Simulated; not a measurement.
# W: a two-dimensional strain map, part 3 of 3

Aim: for W, map the energy over biaxial and axial strain.

DFT PBE, scalar-relativistic, plane waves, PAW.

## 20. Point p = 0.015, q = 0.000

The COD cell was measured well above room temperature, so it is larger than a cold one.

input.yaml

```yaml
crystal:
  lattice:
    - [-1.6212595, 1.6212595, 1.5973]
    - [1.6212595, -1.6212595, 1.5973]
    - [1.6212595, 1.6212595, -1.5973]
  atoms:
    - { symbol: W, position: [0.0, 0.0, 0.0] }
basis:
  ecutwfc: 420
kpoints:
  mp_grid: { grid: [20, 20, 20] }
hamiltonian:
  xc: pbe
scf:
  occupations: { method: gaussian, width: 0.15 }
output:
  forces: true
  stress: true
  eigenvalues: true
```

Launch:

```bash
$ dft run input.yaml --threads 1 --pin off --max-ram 2560MiB --backend cpu --events-out ev --progress --plain --runs-dir out
```

Output, shortened:

```text
[...]
SCF converged after 6 iterations
Free energy (F): -10384.802495 eV
[...]
E sigma→0 (E₀):  -10384.800471 eV
Entropy (-TS):   -0.004049 eV (-4.049 meV/atom)
Fermi energy:    21.219232 eV
[...]
--- Forces (eV/Å), atoms counted from 1 ---
  atom   1  W      0.00000000     0.00000000    -0.00000000
[...]
--- Stress (GPa, compression-positive) ---
      -12.719609      -0.000000       0.000000
       -0.000000     -12.719609       0.000000
       -0.000000      -0.000000      -8.133538
  P = ⅓ Tr σ = -11.1909 GPa (-111.909 kbar)
--- Band table (eV; the first three rows and the last of 641) ---
  k-point 0: bands = ["-53.0042", "-16.6849", "-16.6849", "-16.6774", "11.8748", "19.9138", "20.0993", "20.0993", "23.1712", "23.4175", "35.4660"]
[...]
```

Wall time 6.7 s (1 thread of Arm Neoverse V1, shared host); peak memory 0.38 GiB.

## 21. At p = 0.015, q = 0.030

input.yaml, as its differences from that of step 20:

```diff
@@ -2,5 +2,5 @@
   lattice:
-    - [-1.6212595, 1.6212595, 1.5973]
-    - [1.6212595, -1.6212595, 1.5973]
-    - [1.6212595, 1.6212595, -1.5973]
+    - [-1.6212595, 1.6212595, 1.645219]
+    - [1.6212595, -1.6212595, 1.645219]
+    - [1.6212595, 1.6212595, -1.645219]
   atoms:
```

Launch:

```bash
$ dft run input.yaml --threads 1 --pin off --max-ram 2560MiB --backend cpu --events-out ev --progress --plain --runs-dir out
```

Output, shortened:

```text
[...]
SCF converged after 6 iterations
Free energy (F): -10384.755990 eV
[...]
E sigma→0 (E₀):  -10384.753856 eV
Entropy (-TS):   -0.004269 eV (-4.269 meV/atom)
Fermi energy:    20.504419 eV
[...]
--- Forces (eV/Å), atoms counted from 1 ---
  atom   1  W     -0.00000000    -0.00000000    -0.00000000
[...]
--- Stress (GPa, compression-positive) ---
      -16.889592       0.000000       0.000000
        0.000000     -16.889592      -0.000000
        0.000000       0.000000     -20.970135
  P = ⅓ Tr σ = -18.2498 GPa (-182.498 kbar)
--- Band table (eV; the first three rows and the last of 641) ---
  k-point 0: bands = ["-53.7566", "-17.4734", "-17.4670", "-17.4670", "11.3321", "19.3140", "19.3140", "19.4863", "22.4020", "22.6287", "34.5994"]
[...]
```

It took 6.9 s on 1 thread of Arm Neoverse V1, shared host; peak memory 0.39 GiB.

## 22. At p = 0.030, q = -0.015

input.yaml

```yaml
crystal:
  lattice:
    - [-1.645219, 1.645219, 1.5733405]
    - [1.645219, -1.645219, 1.5733405]
    - [1.645219, 1.645219, -1.5733405]
  atoms:
    - { symbol: W, position: [0.0, 0.0, 0.0] }
basis:
  ecutwfc: 420
kpoints:
  mp_grid: { grid: [20, 20, 20] }
hamiltonian:
  xc: pbe
scf:
  occupations: { method: gaussian, width: 0.15 }
output:
  forces: true
  stress: true
  eigenvalues: true
  write_density: true
  write_potential: true
  elf: true
  volumetric_format: npy
```

Launch:

```bash
$ dft run input.yaml --threads 1 --pin off --max-ram 2560MiB --backend cpu --events-out ev --progress --plain --runs-dir out
```

Output, shortened:

```text
[...]
SCF converged after 6 iterations
Free energy (F): -10384.764466 eV
[...]
E sigma→0 (E₀):  -10384.762226 eV
Entropy (-TS):   -0.004479 eV (-4.479 meV/atom)
Fermi energy:    20.853737 eV
[...]
--- Forces (eV/Å), atoms counted from 1 ---
  atom   1  W     -0.00000000     0.00000000     0.00000000
[...]
--- Stress (GPa, compression-positive) ---
      -18.763400       0.000000      -0.000000
        0.000000     -18.763400      -0.000000
        0.000000      -0.000000      -5.636985
  P = ⅓ Tr σ = -14.3879 GPa (-143.879 kbar)
--- Band table (eV; the first three rows and the last of 641) ---
  k-point 0: bands = ["-53.3672", "-17.0708", "-17.0708", "-17.0461", "11.6113", "19.3613", "19.9184", "19.9184", "22.5294", "23.2654", "34.9191"]
[...]
```

It took 9.3 s on 1 thread of Arm Neoverse V1, shared host; peak memory 0.39 GiB.

Axes a, b and c in the maps are those of this run's conventional cell (a, b, c = 3.290, 3.290, 3.147 Å).

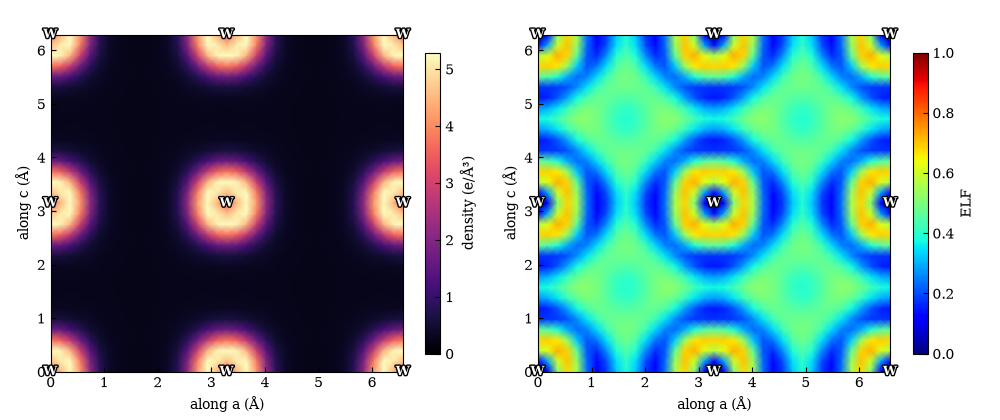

Density (left) and ELF (right) in a lattice plane of the grid's cell (edges 3.29 and 3.15 Å, at 0.000 of the third edge), which holds W. Only atoms in the plane are labelled. Both are smooth fields of the valence electrons: close to the nuclei they are not physical.

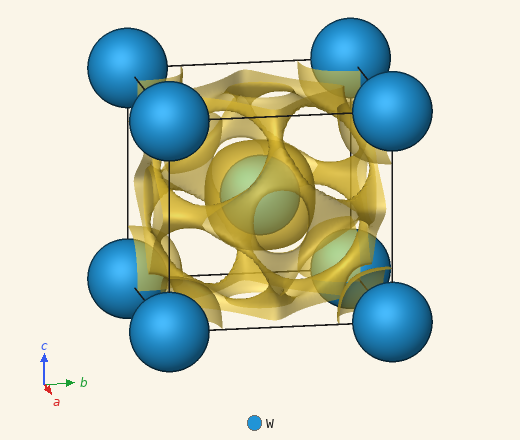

Surface of ELF = 0.46, drawn in one cell.

Outside the cores ELF peaks at 0.52 between the atoms, 1.8 Å from W.

## 23. At p = 0.030, q = 0.015

input.yaml

```yaml
crystal:
  lattice:
    - [-1.645219, 1.645219, 1.6212595]
    - [1.645219, -1.645219, 1.6212595]
    - [1.645219, 1.645219, -1.6212595]
  atoms:
    - { symbol: W, position: [0.0, 0.0, 0.0] }
basis:
  ecutwfc: 420
kpoints:
  mp_grid: { grid: [20, 20, 20] }
hamiltonian:
  xc: pbe
scf:
  occupations: { method: gaussian, width: 0.15 }
output:
  forces: true
  stress: true
  eigenvalues: true
```

Launch:

```bash
$ dft run input.yaml --threads 1 --pin off --max-ram 2560MiB --backend cpu --events-out ev --progress --plain --runs-dir out
```

Output, shortened:

```text
[...]
SCF converged after 6 iterations
Free energy (F): -10384.724297 eV
[...]
E sigma→0 (E₀):  -10384.722137 eV
Entropy (-TS):   -0.004320 eV (-4.320 meV/atom)
Fermi energy:    20.156353 eV
[...]
--- Forces (eV/Å), atoms counted from 1 ---
  atom   1  W      0.00000000     0.00000000     0.00000000
[...]
--- Stress (GPa, compression-positive) ---
      -22.730999      -0.000000       0.000000
       -0.000000     -22.730999      -0.000000
        0.000000      -0.000000     -18.751446
  P = ⅓ Tr σ = -21.4045 GPa (-214.045 kbar)
--- Band table (eV; the first three rows and the last of 641) ---
  k-point 0: bands = ["-54.1241", "-17.8546", "-17.8546", "-17.8474", "11.0698", "18.9315", "19.1041", "19.1041", "22.0222", "22.2487", "34.3039"]
[...]
```

It took 6.8 s on 1 thread of Arm Neoverse V1, shared host; peak memory 0.39 GiB.

## 24. At p = -0.015, q = -0.015

input.yaml, as its differences from that of step 23:

```diff
@@ -2,5 +2,5 @@
   lattice:
-    - [-1.645219, 1.645219, 1.6212595]
-    - [1.645219, -1.645219, 1.6212595]
-    - [1.645219, 1.645219, -1.6212595]
+    - [-1.5733405, 1.5733405, 1.5733405]
+    - [1.5733405, -1.5733405, 1.5733405]
+    - [1.5733405, 1.5733405, -1.5733405]
   atoms:
```

Launch:

```bash
$ dft run input.yaml --threads 1 --pin off --max-ram 2560MiB --backend cpu --events-out ev --progress --plain --runs-dir out
```

Output, shortened:

```text
[...]
SCF converged after 6 iterations
Free energy (F): -10384.809681 eV
[...]
E sigma→0 (E₀):  -10384.807861 eV
Entropy (-TS):   -0.003640 eV (-3.640 meV/atom)
Fermi energy:    23.114385 eV
[...]
--- Forces (eV/Å), atoms counted from 1 ---
  atom   1  W      0.00000000    -0.00000000     0.00000000
[...]
--- Stress (GPa, compression-positive) ---
       11.459191      -0.000000       0.000000
       -0.000000      11.459191       0.000000
        0.000000      -0.000000      11.459191
  P = ⅓ Tr σ = 11.4592 GPa (114.592 kbar)
--- Band table (eV; the first three rows and the last of 256) ---
  k-point 0: bands = ["-51.0209", "-14.5928", "-14.5928", "-14.5928", "13.3447", "21.7978", "21.7978", "21.7978", "25.3589", "25.3589", "37.6223"]
[...]
```

Wall time 2.8 s (1 thread of Arm Neoverse V1, shared host); peak memory 0.31 GiB.

## 25. Point p = -0.015, q = 0.015

input.yaml, as its differences from that of step 24:

```diff
@@ -2,5 +2,5 @@
   lattice:
-    - [-1.5733405, 1.5733405, 1.5733405]
-    - [1.5733405, -1.5733405, 1.5733405]
-    - [1.5733405, 1.5733405, -1.5733405]
+    - [-1.5733405, 1.5733405, 1.6212595]
+    - [1.5733405, -1.5733405, 1.6212595]
+    - [1.5733405, 1.5733405, -1.6212595]
   atoms:
```

Launch:

```bash
$ dft run input.yaml --threads 1 --pin off --max-ram 2560MiB --backend cpu --events-out ev --progress --plain --runs-dir out
```

Output, shortened:

```text
[...]
SCF converged after 6 iterations
Free energy (F): -10384.818387 eV
[...]
E sigma→0 (E₀):  -10384.816281 eV
Entropy (-TS):   -0.004214 eV (-4.214 meV/atom)
Fermi energy:    22.334179 eV
[...]
--- Forces (eV/Å), atoms counted from 1 ---
  atom   1  W     -0.00000000     0.00000000    -0.00000000
[...]
--- Stress (GPa, compression-positive) ---
        4.965957      -0.000000       0.000000
       -0.000000       4.965957      -0.000000
       -0.000000       0.000000      -4.944290
  P = ⅓ Tr σ = 1.6625 GPa (16.625 kbar)
--- Band table (eV; the first three rows and the last of 641) ---
  k-point 0: bands = ["-51.8231", "-15.4493", "-15.4374", "-15.4374", "12.7414", "20.9641", "20.9641", "21.3477", "24.2533", "24.7683", "36.4183"]
[...]
```

Run time: 6.6 s. Hardware: 1 thread of Arm Neoverse V1, shared host; peak memory 0.38 GiB.

## 26. Point p = 0.015, q = -0.015

input.yaml, as its differences from that of step 25:

```diff
@@ -2,5 +2,5 @@
   lattice:
-    - [-1.5733405, 1.5733405, 1.6212595]
-    - [1.5733405, -1.5733405, 1.6212595]
-    - [1.5733405, 1.5733405, -1.6212595]
+    - [-1.6212595, 1.6212595, 1.5733405]
+    - [1.6212595, -1.6212595, 1.5733405]
+    - [1.6212595, 1.6212595, -1.5733405]
   atoms:
```

Launch:

```bash
$ dft run input.yaml --threads 1 --pin off --max-ram 2560MiB --backend cpu --events-out ev --progress --plain --runs-dir out
```

Output, shortened:

```text
Warning: RAYON_NUM_THREADS=1 ignored (pool sized by the plan → 1); use --threads N
[...]
[... 3 set-up lines as earlier in the session ...]
[...]
Crystal: 1 atoms, lattice volume = 16.542 Å³
Basis set: ecut = 420 eV, 321 PW (Γ), exchange–correlation on 40×40×40 points (8 copies of the dense FFT grid, shifted against one another)
[...]
Fermi energy:    21.581455 eV
[...]
--- Forces (eV/Å), atoms counted from 1 ---
  atom   1  W     -0.00000000     0.00000000    -0.00000000
[...]
--- Stress (GPa, compression-positive) ---
      -10.272180       0.000000      -0.000000
        0.000000     -10.272180       0.000000
        0.000000       0.000000      -0.637543
  P = ⅓ Tr σ = -7.0606 GPa (-70.606 kbar)
--- Band table (eV; the first three rows and the last of 641) ---
  k-point 0: bands = ["-52.6128", "-16.2775", "-16.2775", "-16.2613", "12.1599", "20.1344", "20.5194", "20.5194", "23.4353", "23.9484", "35.7832"]
[...]
```

Wall time 6.5 s (1 thread of Arm Neoverse V1, shared host); peak memory 0.38 GiB.

## 27. Point p = 0.015, q = 0.015

input.yaml, as its differences from that of step 26:

```diff
@@ -2,5 +2,5 @@
   lattice:
-    - [-1.6212595, 1.6212595, 1.5733405]
-    - [1.6212595, -1.6212595, 1.5733405]
-    - [1.6212595, 1.6212595, -1.5733405]
+    - [-1.6212595, 1.6212595, 1.6212595]
+    - [1.6212595, -1.6212595, 1.6212595]
+    - [1.6212595, 1.6212595, -1.6212595]
   atoms:
```

Launch:

```bash
$ dft run input.yaml --threads 1 --pin off --max-ram 2560MiB --backend cpu --events-out ev --progress --plain --runs-dir out
```

Output, shortened:

```text
[...]
SCF converged after 6 iterations
Free energy (F): -10384.784287 eV
[...]
E sigma→0 (E₀):  -10384.782240 eV
Entropy (-TS):   -0.004095 eV (-4.095 meV/atom)
Fermi energy:    20.861176 eV
[...]
--- Forces (eV/Å), atoms counted from 1 ---
  atom   1  W      0.00000000    -0.00000000    -0.00000000
[...]
--- Stress (GPa, compression-positive) ---
      -14.908175       0.000000       0.000000
       -0.000000     -14.908175      -0.000000
        0.000000      -0.000000     -14.908175
  P = ⅓ Tr σ = -14.9082 GPa (-149.082 kbar)
--- Band table (eV; the first three rows and the last of 256) ---
  k-point 0: bands = ["-53.3853", "-17.0812", "-17.0812", "-17.0812", "11.5990", "19.6979", "19.6979", "19.6979", "22.9022", "22.9022", "35.1598"]
[...]
```

Wall time 2.9 s (1 thread of Arm Neoverse V1, shared host); peak memory 0.31 GiB.

## 28. Results of the scan

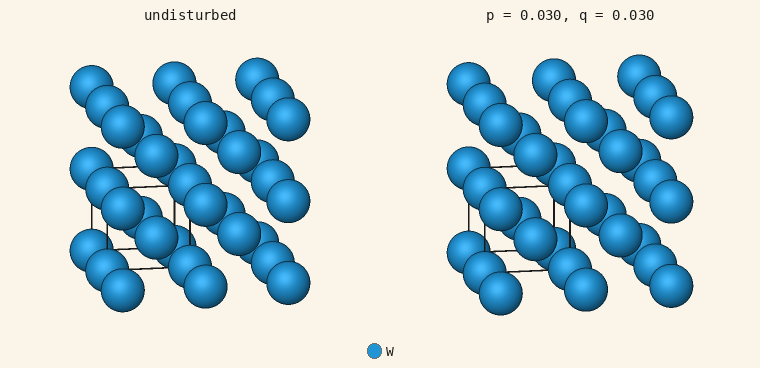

The undisturbed cell and the costliest point of the scan, at one scale, with neighbouring cells.

Energy above the undisturbed cell in meV/atom; points alike by symmetry are filled in, and a dash was not computed:

| p \ q | -0.030 | -0.015 | 0.000 | 0.015 | 0.030 |
| --- | --- | --- | --- | --- | --- |
| -0.030 | 105.0 | 70.6 | 50.0 | 41.8 | 44.6 |
| -0.015 | 41.5 | 17.6 | 7.2 | 8.9 | 21.3 |
| 0.000 | 15.7 | 1.4 | 0.0 | 10.4 | 31.3 |
| 0.015 | 23.1 | 17.8 | 24.8 | 43.0 | 71.3 |
| 0.030 | 59.6 | 62.8 | 77.6 | 103.0 | 138.0 |

Pressure in GPa:

| p \ q | -0.030 | -0.015 | 0.000 | 0.015 | 0.030 |
| --- | --- | --- | --- | --- | --- |
| -0.030 | 29.2 | 22.9 | 17.2 | 12.0 | 7.2 |
| -0.015 | 17.1 | 11.5 | 6.3 | 1.7 | -2.6 |
| 0.000 | 6.5 | 1.5 | -3.1 | -7.3 | -11.0 |
| 0.015 | -2.5 | -7.1 | -11.2 | -14.9 | -18.2 |
| 0.030 | -10.3 | -14.4 | -18.1 | -21.4 | -24.4 |

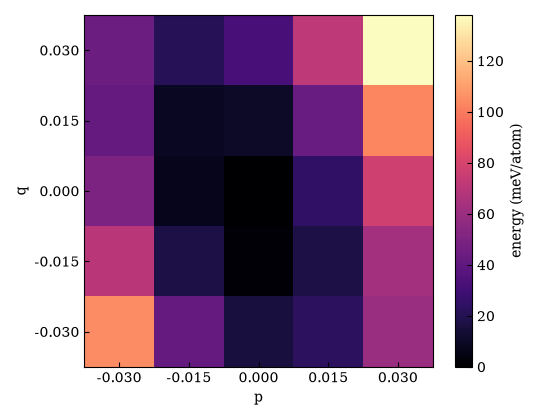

The energy map; blank cells were not computed.

## 29. Outcome

The summary covers parts 1 to 3.

```
                         quantity                                      value
                    highest point  138.0 meV/atom at (p, q) = (0.030, 0.030)
lowest point away from the origin            1.4 meV/atom at (0.000, -0.015)
```

No computed point lies below the origin. At |p| = |q| = 0.030, points where p and q have the same sign cost 121.5 meV/atom on average, those of opposite sign 52.1: stretching in the plane is cheaper with a contraction along z. The runs treat W without spin-orbit coupling.
